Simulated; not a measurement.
# Single-point calculation of BNHCl

BNHCl, computed with RHF-CCSD(T), frozen core/def2-TZVPP.

The geometry comes from this level: PBE0-D4/def2-TZVP.

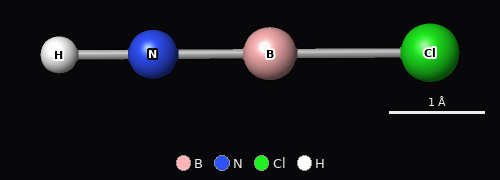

Figure 1. The structure as given in the input (ball-and-stick view, seen on its broad side).

### Input file
```yaml
crystal:
  periodic: [false, false, false]
  atoms:
    - {symbol: B, position_ang: [-1.208312, 1.072270, -0.281374]}
    - {symbol: N, position_ang: [-1.216891, 1.059911, -1.514840]}
    - {symbol: Cl, position_ang: [-1.196340, 1.089848, 1.409866]}
    - {symbol: H, position_ang: [-1.224241, 1.048812, -2.505284]}
basis:
  gaussian: {orbitals: def2-TZVPP}
correlation: {method: ccsd_t}
```

Run as:
```bash
dft run in.yaml --threads 4 --pin off --events-out ev --progress --plain --max-ram 9574MiB
```

### Log
```
Functional definition: HF
  name "HF"
  cite "Fock, Z. Phys. 61, 126 (1930) doi:10.1007/BF01340294"
  parent pbe
  exchange = exact_x
  correlation = 0
722 factors; integrals over basis functions are off by at most 1.1e-3 eV
mean field evaluation 1: about -14671.5925 eV, gradient 4.1e1 eV
mean field evaluation 2: about -14671.5950 eV, gradient 4.1e1 eV
mean field evaluation 4: about -14675.1377 eV, gradient 2.7e0 eV
mean field evaluation 8: about -14675.1729 eV, gradient 2.1e-4 eV
mean field evaluation 16: about -14675.1697 eV, gradient 2.5e-1 eV
mean field -14675.17287969 eV, -539.3026561390 hartree, gradient 4.2e-6 eV, S^2 0.000000; 0 other end points of the search recorded, 0 dependent functions left out
7 core orbitals not correlated: weight in the atoms' cores, before any rotation towards them, 1.000 or more for the frozen orbitals, at most 0.000 for the correlated occupied ones
reference -14675.17287969 eV, -539.3026561390 hartree; 8, 8 occupied and 103, 103 virtual orbitals, 722 factors
second order -13.13000780 eV of doubles, -0.00000000 eV of singles
cycle   1  -13.28250313 eV  change   -1.5e-1 eV  update   8.3e-2
cycle   2  -13.59109078 eV  change   -3.1e-1 eV  update   2.5e-2
cycle   3  -13.67394052 eV  change   -8.3e-2 eV  update   1.3e-2
cycle   4  -13.66545502 eV  change    8.5e-3 eV  update   3.0e-3
cycle   5  -13.66581550 eV  change   -3.6e-4 eV  update   1.2e-3
cycle   6  -13.66607130 eV  change   -2.6e-4 eV  update   2.4e-4
cycle   7  -13.66599995 eV  change    7.1e-5 eV  update   8.4e-5
cycle   8  -13.66602104 eV  change   -2.1e-5 eV  update   2.1e-5
cycle   9  -13.66602052 eV  change    5.2e-7 eV  update   6.7e-6
```

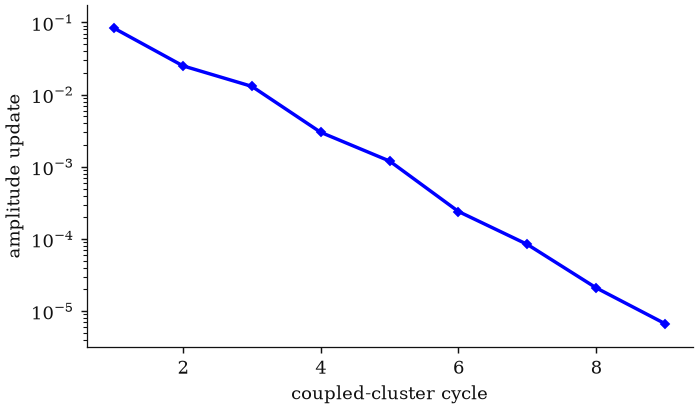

Figure 2. Convergence of the coupled-cluster equations: amplitude update against the coupled-cluster cycle. The residual falls at every step.

```
perturbative correction -0.64251892 eV, -0.0236121346 hartree
Total energy: -14689.48141912 eV, -539.8284852646 hartree
```

### Summary

- outcome: converged
- total energy: −14689.4814 eV
- mean-field energy: −14675.1729 eV
- CCSD correlation: −13.6660 eV
- (T) correction: −0.6425 eV
- T1 diagnostic: 0.013
- SCF solution under orbital rotations: stable
- hardware: 4 threads of Arm Neoverse V1, 23 GiB of memory available, shared host
- wall time: 2.5 s (CPU time 9.2 s)
- peak memory: 0.51 GiB
